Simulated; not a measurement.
# Charge state +1 of Ba_Ca-F_O in CaO (Fm-3m), part 2 of 2

Wanted: the geometry of Ba_Ca-F_O at charge +1 in CaO (Fm-3m), and the states that it brings. We take a cell of 54 host atoms with 1 Ca and 1 O taken out and 1 Ba and 1 F put in.

Plane-wave PAW DFT, r2SCAN; relaxation and single points of a defect supercell at fixed charge in a uniform background.

So far: Starting point; Relaxing the atoms, r2SCAN.

## 3. Single point

Level of this step: plane-wave PAW DFT, r2SCAN; single point of a charged defect supercell on the structure relaxed with r2SCAN; PAW set soft_1.

Defect states can disperse in a cell of this size, so the energy is taken again at a 2×2×2 shifted mesh, on the relaxed structure. This run also reports how far each state near the gap is spread.

The sampling is now a 2×2×2 shifted mesh.

qp1.point/input.yaml

```yaml
crystal:
  checkpoint: "../qp1.relax.run"
  host: checkpoint
total_charge: 1
basis:
  ecutwfc: 500
  xc_grid: 2
hamiltonian:
  xc: r2scan
  pseudopotentials: { kind: paw, paw: { folder: soft_1 } }
kpoints:
  mp_grid: { grid: [2, 2, 2], shift: [0.5, 0.5, 0.5] }
scf:
  occupations: { method: fermi_dirac, width: 0.01 }
  max_iter: 80
output:
  forces: true
  eigenvalues: true
  charged_corrections:
    epsilon: 3.85
    static_epsilon: 16.67
    defect_position: [0.583333, 0.583333, 0.416667]
  eigenstates: { localisation: true }
  populations: true
  band_densities: [{ bands: [v1, v1] }, { bands: [c1, c1] }]
  write_density: true
  write_potential: true
  volumetric_format: npy
  elf: true
checkpoint:
  read: "../qp1.relax.run"
  write: "../qp1.point.run"
  compress: false
  write_wavefunctions: false
  write_every: 100000
```

Command:

```sh
dft run input.yaml --threads 4 --pin off --max-ram 15073MiB --backend cpu --events-out ev --progress --plain --runs-dir out
```

Numbers of over 12 decimals in the logs are rounded to 6 here.

What it wrote:

```text
[...]
crystal.checkpoint: the structure is that of <dir>, a `relax` run, at its step 5: its result, under r2scan at a charge of 1 e; 54 atoms read, 0 with a starting moment; crystal.structure_sha256 for this input is
[...]
Crystal: 54 atoms, lattice volume = 744.345 Å³
Basis set: ecut = 500 eV, 18883 PW (Γ), exchange–correlation on 150×150×150 points (8 copies of the dense FFT grid, shifted against one another)
Bands: 270, of which v1, the nominal top of the filled ones, is band 216 counted from 1 (215 counted from 0)
Symmetry: 1 space group operations
[...]
k-points: 4 of 8 (time reversal used)
[...]
SCF iter   6: F=-69033.152807 eV  HF=-69033.152807 eV  |F-HF|=2.12e-9  |Δ(HF+E_count)|=   8.74e-8  Δρ=1.42e-6  dr2=1.17e-8  dr2_τ=1.99e-9  ethr=2.31e-11  ⟨swp⟩=21.5  Hψ=9570  notcnv=0
SCF 1 converged in 6 iterations: F = -69033.152807 eV  dr2 = 1.17e-8
[...]
SCF converged after 6 iterations
Free energy (F): -69033.152807 eV
[...]
Internal energy: -69033.152807 eV  (E = F + TS)
E sigma→0 (E₀):  -69033.152807 eV
Fermi energy:    9.855075 eV
[...]
--- Forces (eV/Å), atoms counted from 1 ---
  atom   1  Ca    -0.00424592    -0.00414738    -0.00151460
  atom   2  O      0.00031003     0.00148061     0.00041837
  [... 25 atoms left out ...]
  atom  28  F     -0.00080144    -0.00251766     0.01788425
  [... 3 atoms left out ...]
  atom  32  O     -0.00236806     0.00472592     0.00305573
  atom  33  Ca     0.00052093     0.01868189    -0.00447591
  atom  34  O     -0.00267008     0.00247170     0.00572990
  atom  35  Ca    -0.01721753    -0.00166596    -0.00609359
  [... 8 atoms left out ...]
  atom  44  O      0.00440981    -0.00184381     0.00418648
  atom  45  Ca     0.01744209     0.00043431    -0.00398804
  atom  46  O      0.00257431    -0.00293678     0.00725642
  atom  47  Ca    -0.00212276    -0.01724309    -0.00573798
  [... 3 atoms left out ...]
  atom  51  Ba    -0.00284210    -0.00169417    -0.01399371
  [... 3 atoms left out ...]
  max |Σ_I F_I| component: 6.07e-2 eV/Å
--- Charged-cell corrections in eV (Makov–Payne, q = +1.000 e, ε = 3.850 of the electrons, 16.670 with the ions) ---
[...]
E_corr1          = +0.595995  (monopole, q²α_M/2εL)
  F Makov-Payne    = n/a  (the rows are of the electrons' constant alone; dft place-levels tells what screens the charge)
[...]
--- Band table (eV) ---
[...]
[... further k-points left out ...]
--- Löwdin populations: 54 sites ---
  site symbol       q [e]
     0     Ca      8.3286
     1      O      7.3647
  [... 25 atoms left out ...]
    27      F      7.7687
  [... 3 atoms left out ...]
    31      O      7.3726
    32     Ca      8.3257
    33      O      7.3726
    34     Ca      8.3257
  [... 8 atoms left out ...]
    43      O      7.3725
    44     Ca      8.3257
    45      O      7.3726
    46     Ca      8.3257
  [... 3 atoms left out ...]
    50     Ba      8.1597
  [... 3 atoms left out ...]
  spilling = 0.018219 (of n_electrons = 432.000000)
--- Band densities, each state counted as filled ---
  window                                       electrons  max residual (eV)  cut levels
  bands: [v1, v1]                               2.000000             2.7e-9           0
  bands: [c1, c1]                               2.000000             1.3e-4           0
```

Wall time 1.7 min (4 threads of Arm Neoverse V2, shared host); peak memory 4.8 GiB; 6.5 min of CPU time.

Under r2SCAN at a 2×2×2 shifted mesh the largest force component on this structure is 0.02 eV/Å.

States next to the filling edge at the first k-point, on the run's own zero (eigenstates.tsv). The participation number counts the atoms that a state is spread over, of 54; bands count from 0.

```csv
spin,band,energy (eV),occupation,participation,largest share on,share
both,210,7.334,2.00,23.7,O48,0.07
both,211,7.454,2.00,24.6,O54,0.07
both,212,7.563,2.00,23.6,O20,0.07
both,213,7.585,2.00,26.0,O54,0.06
both,214,7.659,2.00,9.0,O44,0.16
both,215,7.692,2.00,8.9,O32,0.16
both,216,12.219,0.00,40.3,Ba51,0.07
both,217,12.277,0.00,38.4,Ba51,0.08
both,218,12.312,0.00,41.5,Ba51,0.07
both,219,12.747,0.00,42.4,Ba51,0.04
both,220,12.764,0.00,43.1,Ba51,0.05
```

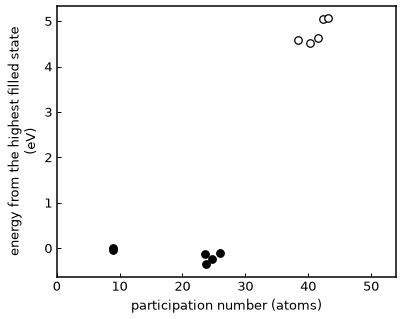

States next to the filling edge at the first k-point: energy against spread. Filled marks are occupied, open marks empty.

Under r2SCAN at the first k-point of a 2×2×2 shifted mesh, the highest filled state is spread over 9 of 54 atoms, and the lowest empty one, 4.53 eV above it, is spread over 40 of 54 atoms.

Valence electrons by atom (Löwdin), nearest atoms first, with the excess over far atoms of the same element, which can also hold differences between inequivalent host sites (the log counts sites from 0):

| atom | distance from the centre (Å) | electrons | excess |
| --- | --- | --- | --- |
| Ba51 | 1.22 | 8.160 | - |
| F28 | 1.40 | 7.769 | - |
| Ca33 | 2.79 | 8.326 | -0.009 |
| Ca35 | 2.79 | 8.326 | -0.009 |
| Ca45 | 2.79 | 8.326 | -0.009 |
| Ca47 | 2.79 | 8.326 | -0.009 |
| O32 | 2.80 | 7.373 | 0.008 |
| O34 | 2.80 | 7.373 | 0.008 |

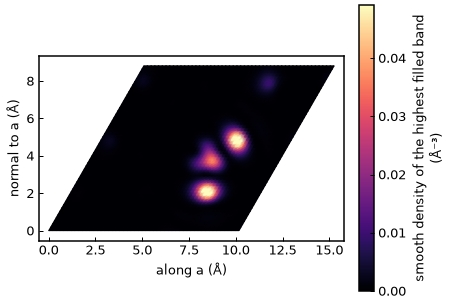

Smooth density of the highest filled band in the ac plane at fractional y = 0.583, through the centre.

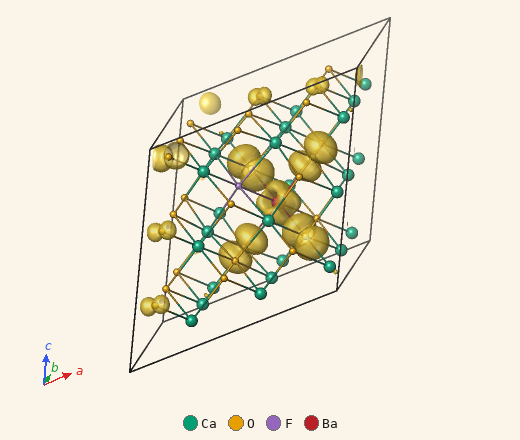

Surface of smooth density of the highest filled band = 0.019 Å⁻³, which holds about 70 % of the integral of its size.

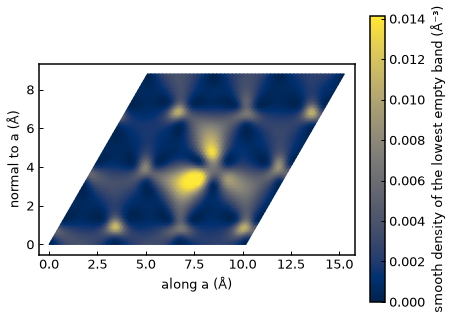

Smooth density of the lowest empty band in the ac plane at fractional y = 0.583, through the centre.

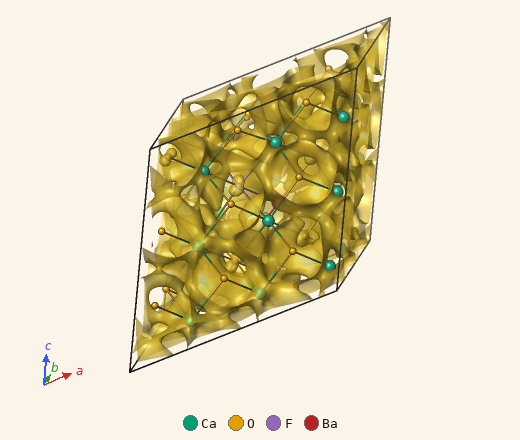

Surface of smooth density of the lowest empty band = 0.0025 Å⁻³, which holds about 70 % of the integral of its size.

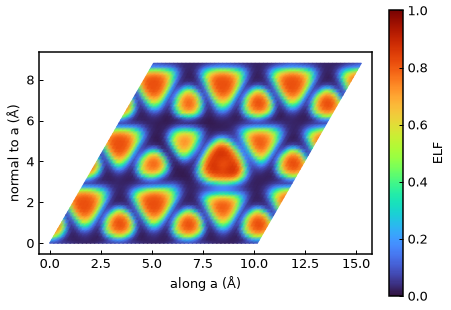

ELF in the ac plane at fractional y = 0.583, through the centre. It is the smooth field of the valence electrons, not physical close to the nuclei.

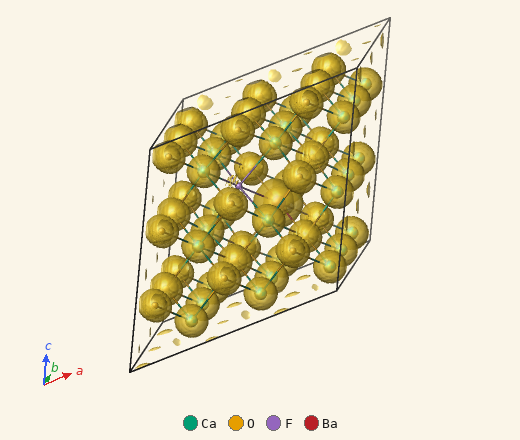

Surface of ELF = 0.81.

From the caveats of place-levels on the r2SCAN run of this state at a 2×2×2 shifted mesh, each cut to its opening words:

- charge +1: how wide its charge is, is not read beside other atoms or cores, and a band state would take no correction
- charge +1: its alignment with the host at atomic sites is doubtful: the cell is too small to show whether the defect's potential has decayed: take a larger one
- charge +1: the far atoms show a dipole or second moment of the defect's charge, for which the correction takes or leaves out 1.054 eV: further moments aren't read, and [...]

## 4. Results

| Property | Result |
| --- | --- |
| charge | +1 |
| total moment | none, the run has no spin polarisation |
| energy gained in the first finished relaxation of this state as set up | 2.02 eV, from the randomly displaced start |
| largest displacement from the ideal sites | 0.20 Å |
| atoms nearest to the centre | Ba 1.22, F 1.40, Ca 2.79, Ca 2.79, Ca 2.79, Ca 2.79, O 2.80, O 2.80, O 2.81, O 2.81 Å |
| highest filled state at the first k-point | spread over 9 of 54 atoms |
| lowest empty state at the first k-point | 4.53 eV above it, spread over 40 of 54 atoms |

In words: At charge +1 the cell relaxes by 2.02 eV from its start (a figure that depends in part on that start) in its first finished relaxation; after the last one (r2SCAN) atoms stand up to 0.20 Å from the ideal sites; at the first k-point the highest filled state is spread over 9 of 54 atoms and the lowest empty one lies 4.53 eV above it. place-levels (r2SCAN) holds charge +1 at 0 μB, and puts (+2/+1) at 0.00 eV (with band filling) and (+1/0) at 4.20 eV above the valence top, with a gap of 4.20 eV. The energy fell by 2.022 eV from the randomly displaced start; against the sites as typed, F28 ends farthest off, by 0.20 Å, once the mean shift is taken out. Against a neutral run at the same places, place-levels reads the difference in charge as wide (2.86 Å where it is widest against the cell, wide from 1.44 Å); the carrier so read can be that of either run. What this leaves open: r2SCAN makes the gap too small and tends to spread out bound carriers; spin–orbit coupling, which can matter with heavy atoms, is left out.

[Logs are printed without paths, hosts, clocks, repeated set-up lines and the standing remarks that a program may print on its own settings, such as how far it seeks lower states.]

[Hosts, paths, dates, database ids (printed as entryN), source tags and the programs' standing remarks are cut or masked in the printed files.]

[A defect's name tells the site on which it was built; relaxed atoms can leave that site.]

[For some hosts the program warned that the k-mesh of the response run may be too coarse for force constants and the static dielectric constant; such warnings are not shown here.]
